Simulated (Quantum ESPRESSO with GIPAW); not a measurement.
## Cs2GeF6: NMR parameters from first principles

Aim: the magnetic shielding of every site in Cs2GeF6.

Program: Quantum ESPRESSO with GIPAW 8.0dev (patched build). Level of theory: DFT, PBEsol, plane-wave PAW (pslibrary 1.0.0 recipes), scalar-relativistic, GIPAW; a patched development version of the program. Results are calculated unless marked as measured.

The database entry behind the starting cell is an old determination (1927), so it need not match the best structure at ambient conditions.

### 1. Starting point

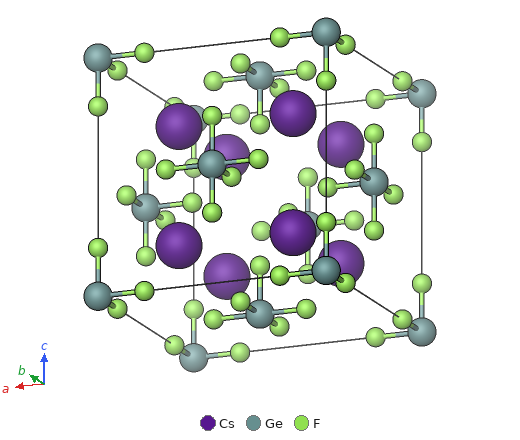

Start, viewed from a free direction; caesium purple, germanium teal, fluorine green. This picture shows the conventional cell, with its axes. Some periodic images of atoms are drawn too.

The cell is an entry of the Crystallography Open Database; it need not be the form that is stable at ambient conditions.

This structure had its atoms relaxed beforehand (DFT, PBEsol, plane-wave PAW (pslibrary 1.0.0 recipes), Quantum ESPRESSO with GIPAW), starting from the database entry, since shieldings follow bond lengths closely.

### 2. Ground state

The shielding is a linear response of the occupied states, which this run provides. It is converged far beyond what an energy needs, since the response uses the wavefunctions themselves. No empty states are asked for: the response is solved without them. The mesh has a spacing of 0.41 Å⁻¹ at most. The PAW files were made with ld1.x from the pslibrary 1.0.0 recipes, with GIPAW reconstruction switched on (the recipe of F and Cs slightly mended, as the packaged one fails to give a sound file).

scf.in reads:

```
&control
  calculation = 'scf'
  prefix = 'x'
  outdir = './tmp/'
  pseudo_dir = './'
/
&system
  ibrav = 0
  nat = 9
  ntyp = 3
  ecutwfc = 55
  ecutrho = 330
  nbnd = 37
/
&electrons
  conv_thr = 1.0d-10
  mixing_beta = 0.7
  electron_maxstep = 100
/
ATOMIC_SPECIES
  Cs 132.905 Cs.pbesol-spnd-kjpaw_psl.1.0.0-gipaw.UPF
  Ge 72.630 Ge.pbesol-dn-kjpaw_psl.1.0.0-gipaw.UPF
  F 18.998 F.pbesol-n-kjpaw_psl.1.0.0-gipaw.UPF
CELL_PARAMETERS angstrom
  0.00000000 4.49500000 4.49500000
  4.49500000 0.00000000 4.49500000
  4.49500000 4.49500000 0.00000000
ATOMIC_POSITIONS crystal
  Cs 0.75000000 0.75000000 0.75000000
  Cs 0.25000000 0.25000000 0.25000000
  Ge 0.00000000 0.00000000 -0.00000000
  F 0.79713307 0.79713307 0.20286693
  F 0.20286693 0.20286693 0.79713307
  F 0.79713307 0.20286693 0.79713307
  F 0.20286693 0.79713307 0.79713307
  F 0.20286693 0.79713307 0.20286693
  F 0.79713307 0.20286693 0.20286693
K_POINTS automatic
  3 3 3 0 0 0
```

Command:

```
> mpirun -np 4 pw.x -nk 4 -in scf.in > scf.out
```

The log of the run:

```text
using ibrav=0 with symmetry is DISCOURAGED, use correct ibrav instead

     bravais-lattice index     =            0
     lattice parameter (alat)  =      12.0128  a.u.
     unit-cell volume          =    1225.7889 (a.u.)^3
     number of atoms/cell      =            9
     number of atomic types    =            3
     number of electrons       =        74.00
     number of Kohn-Sham states=           37
     kinetic-energy cutoff     =      55.0000  Ry
     charge density cutoff     =     330.0000  Ry
     scf convergence threshold =      1.0E-10
     mixing beta               =       0.7000
     number of iterations used =            8  plain     mixing
     Exchange-correlation= SLA-PW-PSX-PSC
                           (   1   4  10   8   0   0   0)
[...]
Cs                9.00   132.90500     Cs( 1.00)
     Ge               14.00    72.63000     Ge( 1.00)
     F                 7.00    18.99800     F ( 1.00)

     48 Sym. Ops., with inversion, found
[...]
number of k points=     4
[...]
Dense  grid:   124389 G-vectors     FFT dimensions: (  72,  72,  72)

     Smooth grid:    67529 G-vectors     FFT dimensions: (  60,  60,  60)

     Check: negative core charge=   -0.000002

     Initial potential from superposition of free atoms

     starting charge      73.9212, renormalised to      74.0000
     Starting wfcs are   43 randomized atomic wfcs

     Self-consistent Calculation

     iteration #  1     ecut=    55.00 Ry     beta= 0.70
     Davidson diagonalization with overlap
     ethr =  1.00E-02,  avg # of iterations =  2.0

     total energy              =   -1484.42801995 Ry
     estimated scf accuracy    <       0.98059342 Ry

     iteration #  2     ecut=    55.00 Ry     beta= 0.70
     Davidson diagonalization with overlap
     ethr =  1.33E-03,  avg # of iterations =  3.0

     total energy              =   -1484.73372467 Ry
     estimated scf accuracy    <       0.99837846 Ry

     iteration #  3     ecut=    55.00 Ry     beta= 0.70
     Davidson diagonalization with overlap
     ethr =  1.33E-03,  avg # of iterations =  3.0

     total energy              =   -1484.90915495 Ry
     estimated scf accuracy    <       0.00722494 Ry

[...]
total energy              =   -1484.91434876 Ry
[...]
iteration # 11     ecut=    55.00 Ry     beta= 0.70
     Davidson diagonalization with overlap
     ethr =  2.01E-12,  avg # of iterations =  5.5

     total energy              =   -1484.91434876 Ry
     estimated scf accuracy    <          2.9E-10 Ry

     iteration # 12     ecut=    55.00 Ry     beta= 0.70
     Davidson diagonalization with overlap
     ethr =  3.88E-13,  avg # of iterations =  3.5

     End of self-consistent calculation
     [one-electron energies left out]

!    total energy              =   -1484.91434876 Ry
     total all-electron energy =    -36526.373027 Ry
     estimated scf accuracy    <          4.6E-12 Ry

     The total energy is the sum of the following terms:
     one-electron contribution =    -477.75180856 Ry
     hartree contribution      =     282.65975442 Ry
     xc contribution           =    -137.98412311 Ry
     ewald contribution        =    -260.06376959 Ry
     one-center paw contrib.   =    -891.77440192 Ry

     convergence has been achieved in  12 iterations
[...]
JOB DONE.
```

It took 22 s on 4 MPI ranks of Arm Neoverse V2, shared host; peak memory 0.96 GiB; 86 s of CPU time.

It converged in 12 cycles to an estimated accuracy of 5e-12 Ry, on 4 irreducible k-points.

### 3. GIPAW: job nmr

A uniform field breaks periodicity, so gipaw.x applies it as a wave of small q and takes the limit. It solves for the first-order states, builds the induced current and gets the field at each nucleus by Biot–Savart; the PAW spheres add what the smooth waves miss near the nuclei. pawproj makes the reconstruction use the PAW data sets' own projectors.

nmr.in reads:

```
&inputgipaw
  job = 'nmr'
  prefix = 'x'
  tmp_dir = './tmp/'
  restart_mode = 'from_scratch'
  verbosity = 'low'
  q_gipaw = 0.01
  spline_ps = .true.
  conv_threshold = 1.0d-11
  use_nmr_macroscopic_shape = .false.
  pawproj(1) = .true.
  pawproj(2) = .true.
  pawproj(3) = .true.
/
```

Command:

```
> mpirun -np 4 gipaw.x -in nmr.in > nmr.out
```

The log of the run:

```text
[banner, memory and clock lines left out]
[a note of our patched build left out]

     Parallelizing q-star over 1 images

     IMPORTANT: XC functional enforced from input :
     Exchange-correlation= PBESOL
                           (   1   4  10   8   0   0   0)
     Any further DFT definition will be discarded
     Please, verify this is what you really want

     Check: negative core charge=   -0.000002
[...]
projs nearly linearly dependent: l=0  n1,n2= 1, 2  s=  0.99599683
[...]
alpha_pv=     44.8238 eV

     spline_ps is .false., expect some extrapolation errors

     q-space interpolation up to    66.00 Rydberg

     GIPAW job: nmr
     NMR macroscopic correction: no
[...]
Computing the magnetic susceptibility     isolve=0    ethr=  0.1000E-10
     Starting from scratch
     k-point #    1 of     4      pool #  1    cpu time:       1.5
[...]
End of magnetic susceptibility calculation

     f-sum rule (1st term):
           -62.1838          0.0000          0.0000
             0.0000        -62.1838          0.0000
             0.0000          0.0000        -62.1838

     f-sum rule (2nd term):
            -1.9456         -0.0000          0.0000
             0.0000         -1.9456          0.0000
            -0.0000          0.0000         -1.9456

     f-sum rule (should be   -64.1122):
           -64.1294          0.0000          0.0000
             0.0000        -64.1294          0.0000
             0.0000          0.0000        -64.1294

[... susceptibilities left out ...]
     Contributions to the NMR chemical shifts: -------------------------------

     Macroscopic shape contribution in ppm:                    0.00
             0.0000          0.0000          0.0000
             0.0000          0.0000          0.0000
             0.0000          0.0000          0.0000

     Core contribution in ppm:

     Atom  1  Cs  pos: (  1.060660  1.060660  1.060660)  core sigma:        5983.18
     Atom  2  Cs  pos: (  0.353553  0.353553  0.353553)  core sigma:        5983.18
     Atom  3  Ge  pos: (  0.000000  0.000000  0.000000)  core sigma:        2450.56
     Atom  4  F   pos: (  0.707107  0.707107  1.127316)  core sigma:         305.83
     Atom  5  F   pos: (  0.707107  0.707107  0.286897)  core sigma:         305.83
     Atom  6  F   pos: (  0.707107  1.127316  0.707107)  core sigma:         305.83
     Atom  7  F   pos: (  1.127316  0.707107  0.707107)  core sigma:         305.83
     Atom  8  F   pos: (  0.707107  0.286897  0.707107)  core sigma:         305.83
     Atom  9  F   pos: (  0.286897  0.707107  0.707107)  core sigma:         305.83

     Bare contribution in ppm:

     Atom  1  Cs  pos: (  1.060660  1.060660  1.060660)  bare sigma:          98.38
[...]
Atom  2  Cs  pos: (  0.353553  0.353553  0.353553)  bare sigma:          98.38
[...]
Atom  3  Ge  pos: (  0.000000  0.000000  0.000000)  bare sigma:          26.89
[...]
Atom  4  F   pos: (  0.707107  0.707107  1.127316)  bare sigma:          74.72
[...]
Atom  5  F   pos: (  0.707107  0.707107  0.286897)  bare sigma:          74.72
[...]
Atom  6  F   pos: (  0.707107  1.127316  0.707107)  bare sigma:          74.72
[...]
Atom  7  F   pos: (  1.127316  0.707107  0.707107)  bare sigma:          74.72
[...]
Atom  8  F   pos: (  0.707107  0.286897  0.707107)  bare sigma:          74.72
[...]
Atom  9  F   pos: (  0.286897  0.707107  0.707107)  bare sigma:          74.72
[...]
Diamagnetic contribution in ppm:

     Atom  1  Cs  pos: (  1.060660  1.060660  1.060660)  dia sigma:         -22.59
[...]
Atom  2  Cs  pos: (  0.353553  0.353553  0.353553)  dia sigma:         -22.59
[...]
Atom  3  Ge  pos: (  0.000000  0.000000  0.000000)  dia sigma:         283.97
[...]
Atom  4  F   pos: (  0.707107  0.707107  1.127316)  dia sigma:          42.86
[...]
Atom  5  F   pos: (  0.707107  0.707107  0.286897)  dia sigma:          42.86
[...]
Atom  6  F   pos: (  0.707107  1.127316  0.707107)  dia sigma:          42.86
[...]
Atom  7  F   pos: (  1.127316  0.707107  0.707107)  dia sigma:          42.86
[...]
Atom  8  F   pos: (  0.707107  0.286897  0.707107)  dia sigma:          42.86
[...]
Atom  9  F   pos: (  0.286897  0.707107  0.707107)  dia sigma:          42.86
[...]
Paramagnetic contribution in ppm:

     Atom  1  Cs  pos: (  1.060660  1.060660  1.060660)  para sigma:       -2996.09
[...]
Atom  2  Cs  pos: (  0.353553  0.353553  0.353553)  para sigma:       -2996.09
[...]
Atom  3  Ge  pos: (  0.000000  0.000000  0.000000)  para sigma:          -9.73
[...]
Atom  4  F   pos: (  0.707107  0.707107  1.127316)  para sigma:         114.17
[...]
Atom  5  F   pos: (  0.707107  0.707107  0.286897)  para sigma:         114.17
[...]
Atom  6  F   pos: (  0.707107  1.127316  0.707107)  para sigma:         114.17
[...]
Atom  7  F   pos: (  1.127316  0.707107  0.707107)  para sigma:         114.17
[...]
Atom  8  F   pos: (  0.707107  0.286897  0.707107)  para sigma:         114.17
[...]
Atom  9  F   pos: (  0.286897  0.707107  0.707107)  para sigma:         114.17
[...]
Paramagnetic US occ-occ contribution in ppm:

     Atom  1  Cs  pos: (  1.060660  1.060660  1.060660)  para_oo sigma:          -4.33
[...]
Atom  2  Cs  pos: (  0.353553  0.353553  0.353553)  para_oo sigma:          -4.33
[...]
Atom  3  Ge  pos: (  0.000000  0.000000  0.000000)  para_oo sigma:         -13.22
[...]
Atom  4  F   pos: (  0.707107  0.707107  1.127316)  para_oo sigma:          -0.47
[...]
Atom  5  F   pos: (  0.707107  0.707107  0.286897)  para_oo sigma:          -0.47
[...]
Atom  6  F   pos: (  0.707107  1.127316  0.707107)  para_oo sigma:          -0.47
[...]
Atom  7  F   pos: (  1.127316  0.707107  0.707107)  para_oo sigma:          -0.47
[...]
Atom  8  F   pos: (  0.707107  0.286897  0.707107)  para_oo sigma:          -0.47
[...]
Atom  9  F   pos: (  0.286897  0.707107  0.707107)  para_oo sigma:          -0.47
[...]
Paramagnetic US L_R Q_R contribution in ppm:

     Atom  1  Cs  pos: (  1.060660  1.060660  1.060660)  para_lq sigma:        2583.72
[...]
Atom  2  Cs  pos: (  0.353553  0.353553  0.353553)  para_lq sigma:        2583.72
[...]
Atom  3  Ge  pos: (  0.000000  0.000000  0.000000)  para_lq sigma:       -1212.70
[...]
Atom  4  F   pos: (  0.707107  0.707107  1.127316)  para_lq sigma:        -328.05
[...]
Atom  5  F   pos: (  0.707107  0.707107  0.286897)  para_lq sigma:        -328.05
[...]
Atom  6  F   pos: (  0.707107  1.127316  0.707107)  para_lq sigma:        -328.05
[...]
Atom  7  F   pos: (  1.127316  0.707107  0.707107)  para_lq sigma:        -328.05
[...]
Atom  8  F   pos: (  0.707107  0.286897  0.707107)  para_lq sigma:        -328.05
[...]
Atom  9  F   pos: (  0.286897  0.707107  0.707107)  para_lq sigma:        -328.05
[...]
Total NMR chemical shifts in ppm: ---------------------------------------
     (adopting the Simpson convention for anisotropy and asymmetry)-----------

     Atom  1  Cs  pos: (  1.060660  1.060660  1.060660)  Total sigma:        5642.26
          5642.2645         -0.0000          0.0000
            -0.0000       5642.2645          0.0000
             0.0000          0.0000       5642.2645

     Cs      1    anisotropy:      0.00    eta:    0.0000
[...]
Atom  2  Cs  pos: (  0.353553  0.353553  0.353553)  Total sigma:        5642.26
[... its tensor is left out ...]
     Atom  3  Ge  pos: (  0.000000  0.000000  0.000000)  Total sigma:        1525.77
          1525.7716         -0.0000         -0.0000
            -0.0000       1525.7716         -0.0000
            -0.0000         -0.0000       1525.7716

     Ge      3    anisotropy:     -0.00    eta:    0.0000
[...]
Atom  4  F   pos: (  0.707107  0.707107  1.127316)  Total sigma:         209.07
           167.5690          0.0000          0.0000
             0.0000        167.5690         -0.0000
            -0.0000         -0.0000        292.0720

     F       4    anisotropy:    124.50    eta:    0.0000
[...]
Atom  5  F   pos: (  0.707107  0.707107  0.286897)  Total sigma:         209.07
[... its tensor is left out ...]
     Atom  6  F   pos: (  0.707107  1.127316  0.707107)  Total sigma:         209.07
[... its tensor is left out ...]
     Atom  7  F   pos: (  1.127316  0.707107  0.707107)  Total sigma:         209.07
[... its tensor is left out ...]
     Atom  8  F   pos: (  0.707107  0.286897  0.707107)  Total sigma:         209.07
[... its tensor is left out ...]
     Atom  9  F   pos: (  0.286897  0.707107  0.707107)  Total sigma:         209.07
[... its tensor is left out ...]
```

Elapsed: 2.7 min, on 4 MPI ranks; peak memory 0.59 GiB.

The f-sum rule is met to 0.017 of 64.1 (0.03 %). Converged shieldings require that this miss be small, but a small miss does not prove them.

From the symmetric part of each tensor, with principal values σ11 ≤ σ22 ≤ σ33: σ_iso is their mean, the span is σ33 − σ11 and the skew 3(σ_iso − σ22)/span. (gipaw.x prints an anisotropy in another convention.)

```
site  atom no.  atoms in cell  σ_iso (ppm)  span (ppm)  skew
  Cs         1              2         5642           0     -
  Ge         3              1         1526           0     -
   F         4              6        209.1       124.5  1.00
```

The macroscopic shape term is switched off. For a spherical sample the valence susceptibility of this run would add about 8 ppm to every site, a rough estimate, since the susceptibility converges slowly and lacks part of the PAW terms. Differences within the crystal don't depend on it, but shieldings of different compounds can't be compared to better than a few ppm without it.

Cs and Ge sit on cubic site symmetry, where the tensor must be isotropic. An axis of order three or more runs through F, so two principal values coincide and the skew is ±1. In this run the largest span is that of F (site symmetry 4mm), with principal values 167.6, 167.6 and 292.1 ppm. On F the most shielded direction lies along its short bond to Ge: a field along the bond can't mix the bonding orbital with those across it, so the paramagnetic term is smallest there.

How the isotropic values are made up (ppm). The core part is that of the free atom's core; bare is the current of the smooth valence states; the last two are what the PAW spheres add to the diamagnetic and the paramagnetic current:

| site | core | bare | reconstruction, dia | reconstruction, para |
| --- | --- | --- | --- | --- |
| Cs | 5983.2 | 98.4 | -22.6 | -416.7 |
| Ge | 2450.6 | 26.9 | 284.0 | -1235.6 |
| F | 305.8 | 74.7 | 42.9 | -214.3 |

### 4. From shieldings to shifts

Covalently bonded atoms count as neighbours within 1.18 times the sum of their radii. Otherwise a cation's neighbours lie within 1.2 times its shortest bond (1.3 for large cations, each anion's radius taken off where they differ), and an anion's are the cations that count it.

```csv
site,atom no.,atoms in cell,surroundings,bonds (Å),σ_iso (ppm)
Cs,1,2,CsF12,3.207,5642
Ge,3,1,GeF6,1.824,1526
F,4,6,bound to GeCs4,1.82 to 3.21,209.1
```

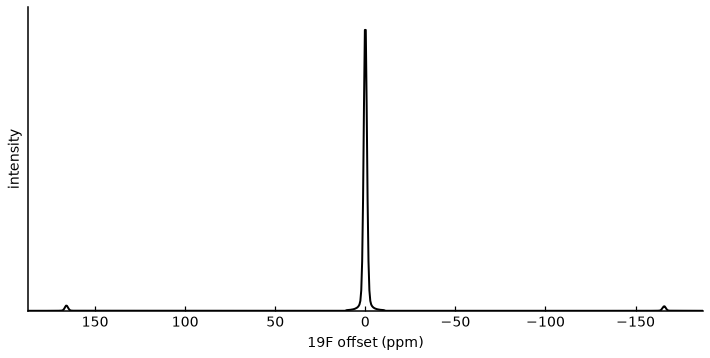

Simulated spectrum: 19F MAS at 62.5 kHz, 9.4 T (376.7 MHz), lines broadened by 2 ppm; the axis counts ppm from the isotropic position of F, as −Δσ; rigid lattice, with dipolar and J couplings left out. Lines over 1.5 % of the strongest (ppm: area): 165.9: 0.02, 0.0: 1.00, -165.9: 0.02. Spinning sidebands lie 165.9 ppm apart.

### 5. What the settings change

Each row names what was changed: the structure as given shows what the relaxation did.

Changes of σ_iso (ppm) against the run above (PBEsol, cutoffs 55 and 330 Ry, mesh 3×3×3, 12 min). Times are CPU times of pw.x and gipaw.x together, on 4 MPI ranks of Arm Neoverse V2, shared host; on a shared host they are rough.

| run | CPU time | f-sum miss | Cs | Ge | F |
| --- | --- | --- | --- | --- | --- |
| structure as given | 12 min | 0.017 | +6.9 | -8.7 | +14.7 |

### 6. What goes wrong with a poor setting

One more run, with a slip of the kind that is easily made.

nmr.in: that of step 3 with these lines changed.

```diff
@@ -1,3 +1,3 @@
 &inputgipaw
-  job = 'nmr'
+  job = 'magres'
   prefix = 'x'
```

The log of the run:

```text
[banner, memory and clock lines left out]
[a note of our patched build left out]

     Parallelizing q-star over 1 images

     IMPORTANT: XC functional enforced from input :
     Exchange-correlation= PBESOL
                           (   1   4  10   8   0   0   0)
     Any further DFT definition will be discarded
     Please, verify this is what you really want

     Check: negative core charge=   -0.000002
[...]
projs nearly linearly dependent: l=0  n1,n2= 1, 2  s=  0.99599683
[...]
alpha_pv=     44.8238 eV

     spline_ps is .false., expect some extrapolation errors

     q-space interpolation up to    66.00 Rydberg

     GIPAW job: magres

     Error in routine gipaw_main:
     wrong or undefined job in input

     stopping ...
```

Wall time 1.9 s (4 MPI ranks); peak memory 0.58 GiB.

The program stopped with an error: Error in routine gipaw_main: wrong or undefined job in input. The fault: an unknown job. 

### 7. Summary of results

```
19F shielding without shape term   : 209.1 ppm
133Cs shielding without shape term : 5642 ppm
73Ge shielding without shape term  : 1526 ppm
```

What this shows: 19F has one site (bound to GeCs4), with isotropic shielding 209.1 ppm (shape term left out). A shift needs a reference, δ = σ_ref − σ, fixed on measured compounds; for 19F of this kind at this level too few were at hand, or they scattered too widely about a line, so none is given. A finer mesh and a higher cutoff were not carried through on these files. Spin-orbit coupling is missing, which matters for Cs. The scalar-relativistic files are used with non-relativistic response operators, which weighs most on the heavy atoms' own shieldings. This build of gipaw.x prints that it is not audited and that its numbers are no references by themselves. It also reports spline_ps as false although the input sets it; why was not traced.

[Banner, clock, file and message-heading lines were taken out of the pw.x and gipaw.x logs.]

[Logs are printed without paths, hosts, clocks, repeated set-up lines and the standing remarks that a program may print on its own settings, such as how far it seeks lower states.]

[Hosts, paths, dates, database ids (printed as entryN), source tags and the programs' standing remarks are cut or masked in the printed files.]

[Where no reference line passes its bar on scatter, no shift is given, so a measured shift of this compound may stand uncompared.]
